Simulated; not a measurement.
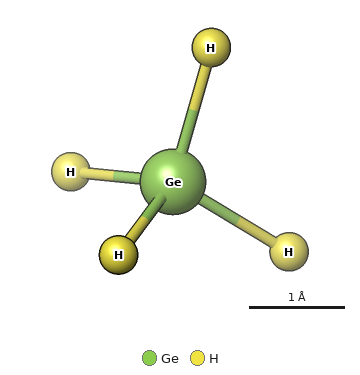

**Figure 1.** The input geometry (ball-and-stick view, seen at a tilt). Sticks mark near contacts. Bond lengths as drawn: Ge–H 1.53 to 1.54 Å.

# Run report: GeH$_{4}$, single-point calculation

The run: single-point calculation of GeH$_{4}$. Method and program: RHF-CCSD(T), frozen core/def2-TZVPPD.

The input adds 3 ghost centres (basis functions without nuclei or electrons, not drawn) at the places of a partner molecule, so the energy is that in the basis of the pair. The geometry: rigid move from PBE0-D4/def2-TZVP.

The input:
```yaml
crystal:
  periodic: [false, false, false]
  atoms:
    - {symbol: Ge, position_ang: [-0.159340, 0.013185, -1.460604]}
    - {symbol: H, position_ang: [1.230064, -0.069794, -0.813887]}
    - {symbol: H, position_ang: [-0.997402, -1.201137, -1.043849]}
    - {symbol: H, position_ang: [0.002289, 0.016937, -2.989843]}
    - {symbol: H, position_ang: [-0.856942, 1.306549, -1.023247]}
basis:
  gaussian:
    orbitals: "def2-TZVPPD.json"
    ghost_atoms:
      - {symbol: Se, position_ang: [-0.368150, -0.012490, 3.001961]}
      - {symbol: H, position_ang: [0.673863, 1.014339, 2.894634]}
      - {symbol: H, position_ang: [0.628001, -1.080409, 2.864682]}
correlation: {method: ccsd_t}
```

Hardware: 4 threads of Intel Xeon @ 2.50GHz, 84 GiB of memory available, shared host.

Launched with:
```bash
dft run in.yaml --threads 4 --pin off --events-out ev --progress --plain --max-ram 9574MiB
```

Output:
```
Functional definition: HF
  name "HF"
  cite "Fock, Z. Phys. 61, 126 (1930) doi:10.1007/BF01340294"
  parent pbe
  exchange = exact_x
  correlation = 0
1190 factors; integrals over basis functions are off by at most 1.5e-3 eV
mean field evaluation 1: about -56535.9641 eV, gradient 1.0e1 eV
mean field evaluation 2: about -56535.9899 eV, gradient 1.1e1 eV
mean field evaluation 4: about -56536.5329 eV, gradient 2.2e0 eV
mean field evaluation 8: about -56536.5403 eV, gradient 1.1e-4 eV
mean field evaluation 16: about -56536.5397 eV, gradient 4.3e-1 eV
mean field -56536.54033149 eV, -2077.6795353388 hartree, gradient 2.9e-6 eV, S^2 0.000000; 0 other end points of the search recorded, 0 dependent functions left out
9 core orbitals not correlated: weight in the atoms' cores, before any rotation towards them, 1.000 or more for the frozen orbitals, at most 0.000 for the correlated occupied ones
reference -56536.54033149 eV, -2077.6795353388 hartree; 9, 9 occupied and 195, 195 virtual orbitals, 1190 factors
second order -7.65473271 eV of doubles, -0.00000000 eV of singles
cycle   1  -7.83409332 eV  change   -1.8e-1 eV  update   7.3e-2
cycle   2  -8.17093070 eV  change   -3.4e-1 eV  update   2.2e-2
cycle   3  -8.19918327 eV  change   -2.8e-2 eV  update   9.5e-3
cycle   4  -8.19605994 eV  change    3.1e-3 eV  update   2.3e-3
cycle   5  -8.19599399 eV  change    6.6e-5 eV  update   5.8e-4
cycle   6  -8.19576583 eV  change    2.3e-4 eV  update   1.6e-4
cycle   7  -8.19575322 eV  change    1.3e-5 eV  update   3.7e-5
cycle   8  -8.19576178 eV  change   -8.6e-6 eV  update   1.0e-5
```

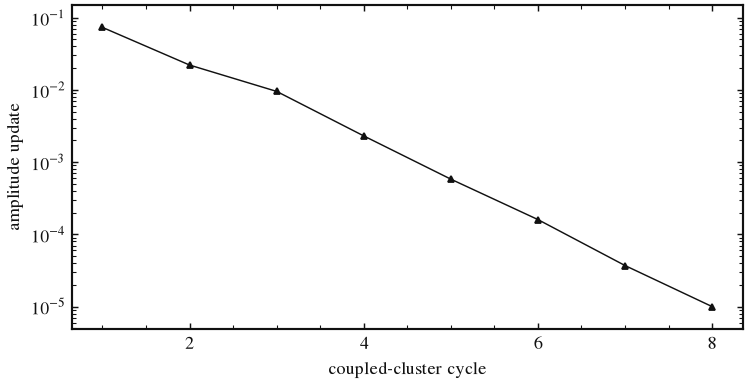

**Figure 2.** Convergence of the coupled-cluster equations: amplitude update against the coupled-cluster cycle. The residual falls at every step.

```
perturbative correction -0.23389859 eV, -0.0085956147 hartree
Total energy: -56544.96999186 eV, -2077.9893196435 hartree
```

Results in brief:

- outcome: converged
- total energy: −56544.9700 eV
- mean-field energy: −56536.5403 eV
- CCSD correlation: −8.1958 eV
- (T) correction: −0.2339 eV
- T1 diagnostic: 0.012
- SCF solution under orbital rotations: stable
- wall time: 19 s (CPU time 74 s)
- peak memory: 2.8 GiB
